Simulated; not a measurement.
# Band structure of LuBi

A slab with the composition LuBi, 8.9 Å thick; a = 4.387 Å in the plane. The bands below were computed with PBEsol and spin–orbit coupling (a plane-wave cutoff of 420 eV and 12 × 12 × 1 k-points). Zero is the Fermi level.

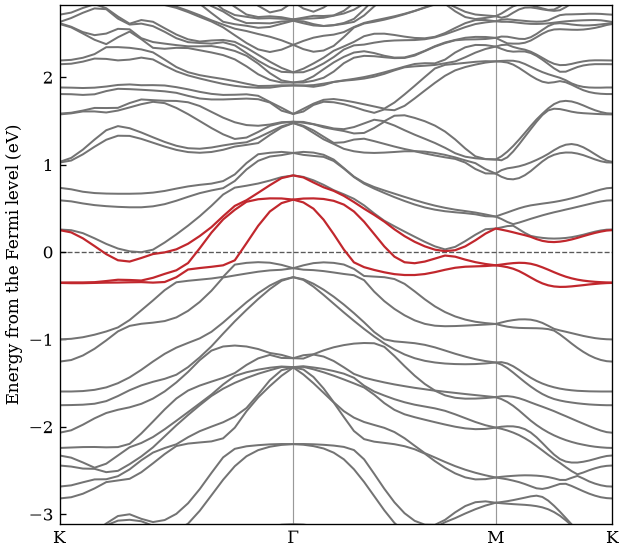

There is no gap: three bands pass through the Fermi level on the path. The lowest of them runs from −0.40 eV between K and M (about 45 % of the way from K) to 0.60 eV at Γ. Another, higher up, runs from −0.35 eV at K to 0.61 eV between Γ and K (about 10 % of the way from Γ).

Cost of the run (SCF and bands, PBEsol, spin-orbit, LuBi, 6 atoms, k-mesh 12×12×1, cutoff 420 eV): 14 min of wall time on 4 threads of Arm Neoverse V1, shared host.
